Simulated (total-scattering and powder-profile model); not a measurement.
# Peak widths in the powder pattern of In₂SbAs: size and strain

In₂SbAs in the trigonal space group R3m; a = 4.540 Å and c = 22.204 Å (computed by DFT). The lines were simulated for Cu Kα₁ radiation with everything equal but the crystallites: large ones, ones of 20 nm and 12 nm, and ones with a microstrain of 0.2 %. The left panel shows the shape that the simulation gives one line, without its neighbours; the right one shows the widths of all lines.

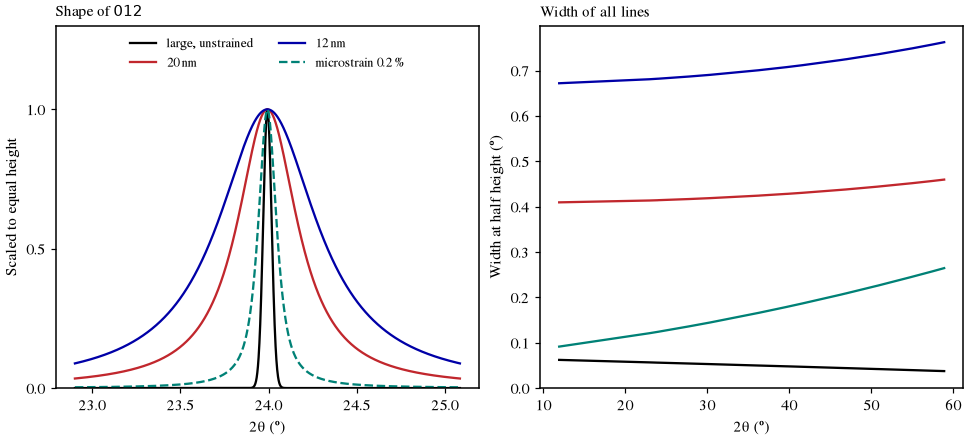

(012) at 24.0° is 0.056° wide for large, unstrained crystallites, which is the instrument's share, and 0.682° for crystallites of 12 nm. Scherrer's formula D = 0.9λ/(β cos θ), with the difference of 0.626° as β, gives 13.0 nm against the 12 nm put in; the two widths don't simply add, since the instrument's part is Gaussian and that of the size Lorentzian. Microstrain, a spread of the lattice constants, broadens lines by 4ε tan θ and so acts most at high angles (0.091° to 0.264° wide over this range at 0.2 %), while the size broadens them by 1/cos θ, nearly evenly at low angles. That difference tells the two apart. The run says nothing on whether this crystal structure is the stable one.
